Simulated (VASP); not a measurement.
# Which band structure is which?

Bi₂Se₃ and Bi₂Te₃ in one structure type (R3̄m), both computed with r²SCAN in VASP. They differ in one element alone, Se and Te, which stand in one column of the periodic table. Each panel has its zero at its own valence-band top.

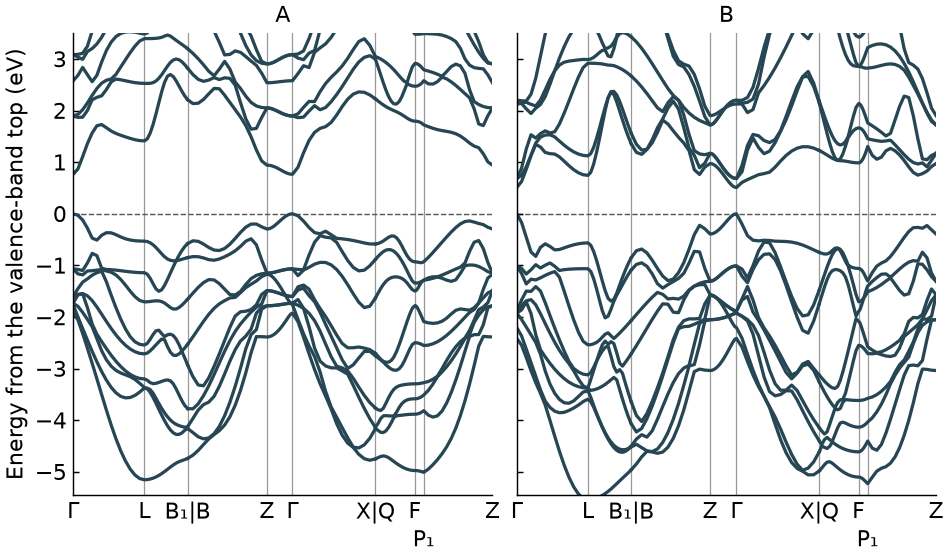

**Which panel shows which compound? The gap falls down the column in these runs.**

A is Bi₂Se₃ and B is Bi₂Te₃.

| compound | a (Å) | gap on the path (eV) | kind | valence top | conduction bottom |
| --- | --- | --- | --- | --- | --- |
| Bi₂Se₃ | 4.16 | 0.77 | direct | Γ | Γ |
| Bi₂Te₃ | 4.39 | 0.51 | direct | Γ | Γ |

Both gaps are direct on this path. Spin–orbit coupling is left out, which matters most for the heaviest of them.

Measured cost of the runs behind these results (VASP, SCF and bands, r2SCAN, 5 atoms, cutoff 400 eV), on shared hosts:

| formula | k-mesh | hardware | wall time |
| --- | --- | --- | --- |
| Bi2Se3 | 6×6×6 | 4 MPI ranks of Intel Xeon 6975P-C (Granite Rapids) | 26 min |
| Bi2Te3 | 4×4×4 | 8 MPI ranks of AMD EPYC 7R43 (Zen 3) | 32 min |
